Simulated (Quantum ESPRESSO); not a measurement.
# RbCl (Fm-3m): potentials for phonons, part 2 of 3

Wanted: the same phonon run on RbCl (Fm-3m) at several levels.

Quantum ESPRESSO 7.5; DFT LDA, scalar-relativistic, plane waves, PseudoDojo norm-conserving pseudopotentials.

So far. Step 2 (A first look): A gap of 4.6 eV opens on this mesh, so the crystal is taken as an insulator; the start stands at -1.4 GPa. Step 4 (Ground state): The cell stands at -0.025 GPa, close enough for phonons. The relaxed cell has a = 6.378 Å (conventional setting).

The database entry behind the starting cell differs from later determinations by our own check (about 0.5 % short), so it need not match the best structure at ambient conditions.

## Step 5: Zone-centre response

At q = 0 one unit cell holds all displacements; symmetry groups them into irreducible representations that are solved one by one. The response to a field gives ε∞ and the Born charges, which polar modes need.

The input, ph.in:

```
phonons
&inputph
   prefix = 'x'
   outdir = './tmp'
   fildyn = 'g.dyn'
   tr2_ph = 1.0d-18
   epsil = .true.
/
0.000000000000 0.000000000000 0.000000000000
```

Started as:

```bash
> OMP_NUM_THREADS=1 mpirun -n 4 ph.x -nk 4 -in ph.in > ph.out
```

The log of the run:

```text
[banners, grids, parts of the stress and lines that vanish by symmetry left out]
[banner, memory and clock lines left out]
Program PHONON v.7.5

     ./tmp/x.save/

     IMPORTANT: XC functional enforced from input :
     Exchange-correlation= PW
                           (   1   4   0   0   0   0   0)
     Any further DFT definition will be discarded
     Please, verify this is what you really want

     G-vector sticks info

     Reading collected, re-writing distributed wavefunctions in ./tmp/

     Number and degeneracy of irreps per q-point
       N         xq(1)         xq(2)         xq(3)   N irreps
       1   0.000000000   0.000000000   0.000000000       2
        3   3

     Calculation of q =    0.0000000   0.0000000   0.0000000

     phonons

     bravais-lattice index     =            0
     lattice parameter (alat)  =       8.5221  a.u.
     unit-cell volume          =     437.6531 (a.u.)^3
     number of atoms/cell      =            2
     number of atomic types    =            2
     kinetic-energy cut-off    =      56.0000  Ry
     charge density cut-off    =     224.0000  Ry
     convergence threshold     =      1.0E-18
     beta                      =       0.7000
     number of iterations used =            4
     Exchange-correlation= PW
                           (   1   4   0   0   0   0   0)

     celldm(1)=    8.52213  celldm(2)=    0.00000  celldm(3)=    0.00000
     celldm(4)=    0.00000  celldm(5)=    0.00000  celldm(6)=    0.00000

     crystal axes: (cart. coord. in units of alat)
               a(1) = (  0.0000  0.7071  0.7071 )
               a(2) = (  0.7071  0.0000  0.7071 )
               a(3) = (  0.7071  0.7071  0.0000 )

     reciprocal axes: (cart. coord. in units 2 pi/alat)
               b(1) = ( -0.7071  0.7071  0.7071 )
               b(2) = (  0.7071 -0.7071  0.7071 )
               b(3) = (  0.7071  0.7071 -0.7071 )

     Atoms inside the unit cell:

     Cartesian axes

     site n.  atom      mass           positions (alat units)
        1  Rb     85.4678   tau(    1) = (    0.00000    0.00000    0.00000  )
        2  Cl     35.4500   tau(    2) = (    0.70711    0.70711    0.70711  )

     Computing dynamical matrix for
                    q = (   0.0000000   0.0000000   0.0000000 )

     49 Sym.Ops. (with q -> -q+G )

     G cutoff =  412.0832  (  24933 G-vectors)     FFT grid: ( 45, 45, 45)
     number of k points=    16
                       cart. coord. in units 2pi/alat
        k(    1) = (   0.0000000   0.0000000   0.0000000), wk =   0.0092593
        k(    2) = (   0.1178511   0.1178511  -0.1178511), wk =   0.0740741
        k(    3) = (   0.2357023   0.2357023  -0.2357023), wk =   0.0740741
        [... further k-points left out ...]

     PseudoPot. # 1 for Rb read from file:
     ./pseudo/Rb.upf
     Pseudo is Norm-conserving + core correction, Zval =  9.0
     Using radial grid of 2226 points,  6 beta functions with:
                l(1) =   0
                l(2) =   0
                l(3) =   1
                l(4) =   1
                l(5) =   2
                l(6) =   2

     PseudoPot. # 2 for Cl read from file:
     ./pseudo/Cl.upf
     Pseudo is Norm-conserving + core correction, Zval =  7.0
     Using radial grid of 1016 points,  6 beta functions with:
                l(1) =   0
                l(2) =   0
                l(3) =   1
                l(4) =   1
                l(5) =   2
                l(6) =   2

     Mode symmetry, O_h (m-3m)  point group:

     Electric field:
     Dielectric constant
     Born effective charges as d Force / d E

     Atomic displacements:
     There are    2 irreducible representations

     Representation     1      3 modes -  To be done

     Representation     2      3 modes -  To be done

     Alpha used in Ewald sum =   2.2000

     Electric Fields Calculation

      iter #   1   av.it.:   5.8
      thresh= 1.000E-02 alpha_mix =  0.700 |ddv_scf|^2 =  9.871E-08

      iter #   2   av.it.:  11.4
      thresh= 3.142E-05 alpha_mix =  0.700 |ddv_scf|^2 =  1.265E-08

      iter #   3   av.it.:  11.0
      thresh= 1.125E-05 alpha_mix =  0.700 |ddv_scf|^2 =  2.067E-10

      iter #   4   av.it.:  10.9
      thresh= 1.438E-06 alpha_mix =  0.700 |ddv_scf|^2 =  1.251E-11

      iter #   5   av.it.:  10.7
      thresh= 3.537E-07 alpha_mix =  0.700 |ddv_scf|^2 =  3.533E-13

      iter #   6   av.it.:  10.6
      thresh= 5.944E-08 alpha_mix =  0.700 |ddv_scf|^2 =  4.568E-16

      iter #   7   av.it.:  10.7
      thresh= 2.137E-09 alpha_mix =  0.700 |ddv_scf|^2 =  1.797E-17

      iter #   8   av.it.:  10.8
      thresh= 4.239E-10 alpha_mix =  0.700 |ddv_scf|^2 =  9.088E-20

     End of electric fields calculation

          Dielectric constant in cartesian axis

          (       2.521145125       0.000000000      -0.000000000 )
          (      -0.000000000       2.521145125      -0.000000000 )
          (      -0.000000000      -0.000000000       2.521145125 )

          Effective charges (d Force / dE) in cartesian axis without acoustic sum rule applied (asr)

           atom    1  Rb    Mean Z*:        1.15819
      Ex  (        1.15819        0.00000        0.00000 )
      Ey  (        0.00000        1.15819        0.00000 )
      Ez  (        0.00000        0.00000        1.15819 )
           atom    2  Cl    Mean Z*:       -1.15874
      Ex  (       -1.15874       -0.00000       -0.00000 )
      Ey  (       -0.00000       -1.15874       -0.00000 )
      Ez  (       -0.00000       -0.00000       -1.15874 )

          Effective charges Sum: Mean:       -0.00054
             -0.00054        0.00000        0.00000
              0.00000       -0.00054        0.00000
             -0.00000       -0.00000       -0.00054

          Effective charges (d Force / dE) in cartesian axis with asr applied:
           atom    1  Rb    Mean Z*:        1.15846
      E*x (        1.15846        0.00000        0.00000 )
      E*y (        0.00000        1.15846        0.00000 )
      E*z (        0.00000        0.00000        1.15846 )
           atom    2  Cl    Mean Z*:       -1.15846
      E*x (       -1.15846       -0.00000       -0.00000 )
      E*y (       -0.00000       -1.15846       -0.00000 )
      E*z (       -0.00000       -0.00000       -1.15846 )

     Representation #   1 modes #   1   2   3

     Self-consistent Calculation

      iter #   1   av.it.:   5.9
      thresh= 1.000E-02 alpha_mix =  0.700 |ddv_scf|^2 =  2.360E-07

      iter #   2   av.it.:  11.1
      thresh= 4.858E-05 alpha_mix =  0.700 |ddv_scf|^2 =  4.381E-08

      iter #   3   av.it.:  10.9
      thresh= 2.093E-05 alpha_mix =  0.700 |ddv_scf|^2 =  2.852E-10

      iter #   4   av.it.:  11.1
      thresh= 1.689E-06 alpha_mix =  0.700 |ddv_scf|^2 =  5.583E-12

      iter #   5   av.it.:  11.2
      thresh= 2.363E-07 alpha_mix =  0.700 |ddv_scf|^2 =  3.263E-13

      iter #   6   av.it.:  11.0
      thresh= 5.712E-08 alpha_mix =  0.700 |ddv_scf|^2 =  3.827E-16

[...]
End of self-consistent calculation

     Convergence has been achieved

     Representation #   2 modes #   4   5   6

     Self-consistent Calculation

[...]
iter #   2   av.it.:  11.5
      thresh= 5.220E-05 alpha_mix =  0.700 |ddv_scf|^2 =  3.209E-08

      iter #   3   av.it.:  11.1
      thresh= 1.791E-05 alpha_mix =  0.700 |ddv_scf|^2 =  4.720E-10

      iter #   4   av.it.:  11.4
      thresh= 2.172E-06 alpha_mix =  0.700 |ddv_scf|^2 =  2.156E-11

      iter #   5   av.it.:  11.8
      thresh= 4.643E-07 alpha_mix =  0.700 |ddv_scf|^2 =  1.887E-13

      iter #   6   av.it.:  11.1
      thresh= 4.343E-08 alpha_mix =  0.700 |ddv_scf|^2 =  6.357E-16

      iter #   7   av.it.:  11.0
      thresh= 2.521E-09 alpha_mix =  0.700 |ddv_scf|^2 =  2.532E-17

      iter #   8   av.it.:  11.5
      thresh= 5.032E-10 alpha_mix =  0.700 |ddv_scf|^2 =  8.557E-20

     End of self-consistent calculation

     Convergence has been achieved

     Number of q in the star =    1
     List of q in the star:
          1   0.000000000   0.000000000   0.000000000

          Dielectric constant in cartesian axis

          (       2.521145125       0.000000000      -0.000000000 )
          (      -0.000000000       2.521145125      -0.000000000 )
          (      -0.000000000      -0.000000000       2.521145125 )

          Effective charges (d Force / dE) in cartesian axis without acoustic sum rule applied (asr)

           atom    1  Rb    Mean Z*:        1.15819
      Ex  (        1.15819        0.00000        0.00000 )
      Ey  (        0.00000        1.15819        0.00000 )
      Ez  (        0.00000        0.00000        1.15819 )
           atom    2  Cl    Mean Z*:       -1.15874
      Ex  (       -1.15874       -0.00000       -0.00000 )
      Ey  (       -0.00000       -1.15874       -0.00000 )
      Ez  (       -0.00000       -0.00000       -1.15874 )

          Effective charges Sum: Mean:       -0.00054
             -0.00054        0.00000        0.00000
              0.00000       -0.00054        0.00000
             -0.00000       -0.00000       -0.00054

          Effective charges (d Force / dE) in cartesian axis with asr applied:
           atom    1  Rb    Mean Z*:        1.15846
      E*x (        1.15846        0.00000        0.00000 )
      E*y (        0.00000        1.15846        0.00000 )
      E*z (        0.00000        0.00000        1.15846 )
           atom    2  Cl    Mean Z*:       -1.15846
      E*x (       -1.15846       -0.00000       -0.00000 )
      E*y (       -0.00000       -1.15846       -0.00000 )
      E*z (       -0.00000       -0.00000       -1.15846 )

     Diagonalizing the dynamical matrix

     q = (    0.000000000   0.000000000   0.000000000 )

 **************************************************************************
     freq (    1) =      -0.014241 [THz] =      -0.475018 [cm-1]
     freq (    2) =      -0.014241 [THz] =      -0.475018 [cm-1]
     freq (    3) =      -0.014241 [THz] =      -0.475018 [cm-1]
     freq (    4) =       3.955052 [THz] =     131.926332 [cm-1]
     freq (    5) =       3.955052 [THz] =     131.926332 [cm-1]
     freq (    6) =       3.955052 [THz] =     131.926332 [cm-1]
 **************************************************************************

     Mode symmetry, O_h (m-3m)  point group:

     freq (   1-   3) =         -0.5  [cm-1]   --> T_1u G_15  G_4- I
     freq (   4-   6) =        131.9  [cm-1]   --> T_1u G_15  G_4- I
```

It took 69 s on 4 MPI ranks of Arm Neoverse V1, shared host.

This step gave:

- miss of the charge sum rule: 5.50e-4 e
- largest acoustic frequency at the zone centre before the sum rule: -0.48 cm⁻¹
- highest optical zone-centre mode (no LO-TO term): 131.9 cm⁻¹
- lowest optical zone-centre mode: 131.9 cm⁻¹
- mean high-frequency dielectric constant: 2.521
- largest Born charge in size (third of the trace): 1.159 e

Born charge (rows field, columns displacement), before the sum rule (e), principal values of the symmetric part by kind of site:

| atom | atoms with these values | low | middle | high | mean |
| --- | --- | --- | --- | --- | --- |
| Rb1 | 1 | 1.16 | 1.16 | 1.16 | 1.16 |
| Cl2 | 1 | -1.16 | -1.16 | -1.16 | -1.16 |

In full for Rb1:

```
1.16 0.00 0.00
0.00 1.16 0.00
0.00 0.00 1.16
```

High-frequency dielectric tensor:

```
2.52 0.00 0.00
0.00 2.52 0.00
0.00 0.00 2.52
```

The acoustic modes at Γ come out as far as 0.5 cm⁻¹ from zero, where they should vanish, a small numerical error; the Born charges miss their sum rule by 5.5e-4 e, which is good.

## Step 6: Zone-centre analysis

A rigid shift of the crystal must cost nothing, but grids and finite bases break this; the acoustic sum rule is imposed before the matrix is diagonalised again. With Born charges the intensities follow, and the static dielectric tensor.

The input, dynmat.in:

```
&input
   fildyn = 'g.dyn'
   asr = 'simple'
   fileig = 'dynmat.eig'
   lperm = .true.
/
```

Started as:

```bash
> dynmat.x -in dynmat.in > dynmat.out
```

The log of the run:

```text
[banner, memory and clock lines left out]
Program DYNMAT v.7.5

     Reading Dynamical Matrix from file g.dyn
     ...Force constants read
     ...epsilon and Z* read
     A direction for q was not specified:TO-LO splitting will be absent

     Polarizability (A^3 units)
     multiply by 0.663549 for Clausius-Mossotti correction
         7.850443   -0.000000   -0.000000
         0.000000    7.850443   -0.000000
        -0.000000   -0.000000    7.850443

     IR activities are in (D/A)^2/amu units

# mode   [cm-1]    [THz]      IR
    1     -0.00   -0.0000    0.0000
    2     -0.00   -0.0000    0.0000
    3     -0.00   -0.0000    0.0000
    4    131.93    3.9551    1.2357
    5    131.93    3.9551    1.2357
    6    131.93    3.9551    1.2357

Electronic dielectric permittivity tensor (relative, adimensional)
         2.521145   -0.000000   -0.000000
         0.000000    2.521145   -0.000000
        -0.000000   -0.000000    2.521145

 ... with zone-center polar mode contributions
         4.855948   -0.000000   -0.000000
        -0.000000    4.855948    0.000000
        -0.000000    0.000000    4.855948
```

Run time: 0.45 s. Hardware: 1 thread.

Numbers from this step:

```yaml
mean_static_dielectric_constant: 4.856
```

Unit eigenvectors of the mass-weighted matrix after the sum rule; no LO-TO term. The modes at Γ (shares of kinetic energy by element, %):

| mode | frequency (cm⁻¹) | symmetry | Rb % | Cl % |
| --- | --- | --- | --- | --- |
| 1 | 0.0 | acoustic | 71 | 29 |
| 2 | 0.0 | acoustic | 71 | 29 |
| 3 | 0.0 | acoustic | 71 | 29 |
| 4 | 131.9 | T1u | 29 | 71 |
| 5 | 131.9 | T1u | 29 | 71 |
| 6 | 131.9 | T1u | 29 | 71 |

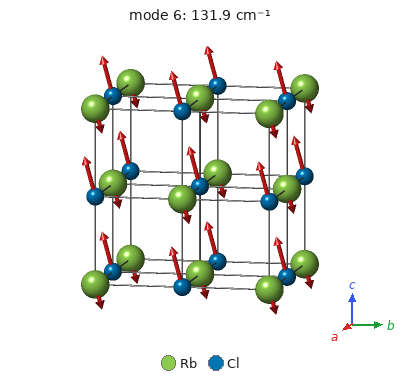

Displacement patterns of mode 6 at Γ; arrows are exaggerated. Some periodic images of atoms are drawn too.

Degenerate modes summed, no LO-TO term. Infrared lines, with heights relative to the strongest:

| position (cm⁻¹) | lines merged | label | IR intensity, relative |
| --- | --- | --- | --- |
| 132 | 3 | T1u | 100 |

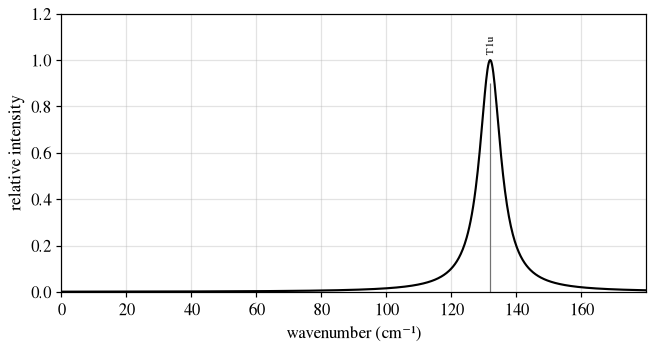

The infrared spectrum, broadened with Lorentzians of width 8 cm⁻¹; bars mark the lines.

Static dielectric tensor (ions relaxed, fixed cell):

```
4.86 0.00 0.00
0.00 4.86 0.00
0.00 0.00 4.86
```

The rule moves no optical mode by more than 0.1 cm⁻¹.

## Step 7: Modes along a direction of q (1 0 0)

A longitudinal polar mode sets up a macroscopic field that stiffens it; the term hangs on the direction from which q goes to zero.

The input, dynmat.in:

```
&input
   fildyn = 'g.dyn'
   asr = 'simple'
   fileig = 'dynmat.eig'
   q(1) = 1.0
   q(2) = 0.0
   q(3) = 0.0
/
```

Started as:

```bash
> dynmat.x -in dynmat.in > dynmat.out
```

The log of the run:

```text
[banner, memory and clock lines left out]
Program DYNMAT v.7.5

     Reading Dynamical Matrix from file g.dyn
     ...Force constants read
     ...epsilon and Z* read

     Polarizability (A^3 units)
     multiply by 0.663549 for Clausius-Mossotti correction
         7.850443   -0.000000   -0.000000
         0.000000    7.850443   -0.000000
        -0.000000   -0.000000    7.850443

     IR activities are in (D/A)^2/amu units

# mode   [cm-1]    [THz]      IR
    1     -0.00   -0.0000    0.0000
    2     -0.00   -0.0000    0.0000
    3      0.00    0.0000    0.0000
    4    131.93    3.9551    1.2357
    5    131.93    3.9551    1.2357
    6    183.09    5.4890    1.2357
```

Wall time 0.45 s (1 thread).

Numbers from this step:

| Property | Result |
| --- | --- |
| highest mode moved by the LO-TO term | 183.1 cm⁻¹ |

Zone-centre frequencies as printed; negative means imaginary. Modes:

| mode | frequency (cm⁻¹) |
| --- | --- |
| 1 | 0 |
| 2 | 0 |
| 3 | 0 |
| 4 | 131.9 |
| 5 | 131.9 |
| 6 | 183.1 |

The field moves one mode, from 132 to 183 cm⁻¹; the others stay.

## Step 8: Relaxing the cell and atoms, LDA, GBRV ultrasoft

Each level has its own equilibrium cell, and frequencies belong to that cell.

The potential files change with the level, under the same file names as before.

This step: DFT LDA, scalar-relativistic, plane waves, GBRV ultrasoft pseudopotentials (Quantum ESPRESSO 7.5).

The input, relax.in:

```
&control
   calculation = 'vc-relax'
   prefix = 'x'
   outdir = './tmp'
   pseudo_dir = './pseudo'
   tprnfor = .true.
   tstress = .true.
   forc_conv_thr = 2.0d-05
   etot_conv_thr = 1.0d-07
   nstep = 40
/
&system
   ibrav = 0
   nat = 2
   ntyp = 2
   ecutwfc = 48
   ecutrho = 288.0
   occupations = 'fixed'
   nbnd = 10
/
&electrons
   conv_thr = 1.0d-11
   mixing_beta = 0.7
   electron_maxstep = 100
/
&ions
/
&cell
   press_conv_thr = 0.2
/
ATOMIC_SPECIES
 Rb     85.4678  Rb.upf
 Cl     35.4500  Cl.upf
CELL_PARAMETERS angstrom
     0.000000000    3.188852717    3.188852717
     3.188852717    0.000000000    3.188852717
     3.188852717    3.188852717    0.000000000
ATOMIC_POSITIONS crystal
 Rb     0.000000000   0.000000000   0.000000000
 Cl     0.500000000   0.500000000   0.500000000
K_POINTS automatic
 6 6 6 0 0 0
```

Started as:

```bash
> OMP_NUM_THREADS=1 mpirun -n 4 pw.x -nk 4 -in relax.in > relax.out
```

The log of the run:

```text
[banners, grids, parts of the stress and lines that vanish by symmetry left out]
[banner, memory and clock lines left out]
Program PWSCF v.7.5

[...]
kinetic-energy cutoff     =      48.0000  Ry
     charge density cutoff     =     288.0000  Ry
     scf convergence threshold =      1.0E-11
[...]
energy convergence thresh.=      1.0E-07
     force convergence thresh. =      2.0E-05
     press convergence thresh. =      2.0E-01
     Exchange-correlation=  SLA  PZ   NOGX NOGC
                           (   1   1   0   0   0   0   0)
[...]
48 Sym. Ops., with inversion, found
[...]
number of k points=    16
[...]
End of self-consistent calculation
[...]
highest occupied, lowest unoccupied level (ev):     1.4639    6.3113
!    total energy              =     -86.84037009 Ry
[...]
convergence has been achieved in  10 iterations
[...]
kinetic-energy cutoff     =      48.0000  Ry
     charge density cutoff     =     288.0000  Ry
     scf convergence threshold =      1.0E-13
[...]
press convergence thresh. =      2.0E-01
     Exchange-correlation=  SLA  PZ   NOGX NOGC
                           (   1   1   0   0   0   0   0)
[...]
48 Sym. Ops., with inversion, found
[...]
number of k points=    16
[...]
End of self-consistent calculation
[...]
highest occupied, lowest unoccupied level (ev):     1.4722    6.3233
!    total energy              =     -86.84036215 Ry
[...]
convergence has been achieved in  12 iterations
[...]
atom    1 type  1   force =     0.00000000    0.00000000    0.00000000
     atom    2 type  2   force =    -0.00000000   -0.00000000    0.00000000
     Total force =     0.000000     Total SCF correction =     0.000000
[...]
total   stress  (Ry/bohr**3)                   (kbar)     P=       -0.17
[...]
XML data file, charge density, pseudopotentials, collected wavefunctions
```

Elapsed: 20 s, on 4 MPI ranks.

Little changed from the start: no atom moved by 0.005 Å and no cell edge by 0.1 %.

Numbers from this step:

```yaml
volume_per_atom: 32.39 Å³
pressure: -0.017 GPa
gap_on_the_k_mesh: 4.851 eV
```

## Step 9: Self-consistent run for the response, LDA, GBRV ultrasoft

The input, scf.in:

```
&control
   calculation = 'scf'
   prefix = 'x'
   outdir = './tmp'
   pseudo_dir = './pseudo'
   tprnfor = .true.
   tstress = .true.
/
&system
   ibrav = 0
   nat = 2
   ntyp = 2
   ecutwfc = 40.0
   ecutrho = 240.0
   occupations = 'fixed'
   nbnd = 10
/
&electrons
   conv_thr = 1.0d-12
   mixing_beta = 0.7
   electron_maxstep = 100
/
ATOMIC_SPECIES
 Rb     85.4678  Rb.upf
 Cl     35.4500  Cl.upf
CELL_PARAMETERS angstrom
     0.000000000    3.187692669    3.187692669
     3.187692669    0.000000000    3.187692669
     3.187692669    3.187692669    0.000000000
ATOMIC_POSITIONS crystal
 Rb     0.000000000   0.000000000   0.000000000
 Cl     0.500000000   0.500000000   0.500000000
K_POINTS automatic
 6 6 6 0 0 0
```

Started as:

```bash
> OMP_NUM_THREADS=1 mpirun -n 4 pw.x -nk 4 -in scf.in > scf.out
```

The log of the run:

```text
[banners, grids, parts of the stress and lines that vanish by symmetry left out]
[banner, memory and clock lines left out]
Program PWSCF v.7.5

[...]
kinetic-energy cutoff     =      40.0000  Ry
     charge density cutoff     =     240.0000  Ry
     scf convergence threshold =      1.0E-12
[...]
Exchange-correlation=  SLA  PZ   NOGX NOGC
                           (   1   1   0   0   0   0   0)
[...]
48 Sym. Ops., with inversion, found
[...]
number of k points=    16
[...]
End of self-consistent calculation
[...]
highest occupied, lowest unoccupied level (ev):     1.4722    6.3234
!    total energy              =     -86.84032410 Ry
[...]
convergence has been achieved in  10 iterations
[...]
atom    1 type  1   force =    -0.00000000    0.00000000   -0.00000000
     atom    2 type  2   force =    -0.00000000   -0.00000000    0.00000000
     Total force =     0.000000     Total SCF correction =     0.000000
[...]
total   stress  (Ry/bohr**3)                   (kbar)     P=       -0.11
[...]
XML data file, charge density, pseudopotentials, collected wavefunctions
```

The job ended after 3.8 s (4 MPI ranks).

This step gave:

```yaml
pressure: -0.01100 GPa
```

[end of part 2 of 3]

[Host names and launcher messages were left out of these logs when they were recorded.]

[Logs are printed without paths, hosts, clocks, repeated set-up lines and the standing remarks that a program may print on its own settings, such as how far it seeks lower states.]

[Hosts, paths, dates, database ids (printed as entryN), source tags and the programs' standing remarks are cut or masked in the printed files.]
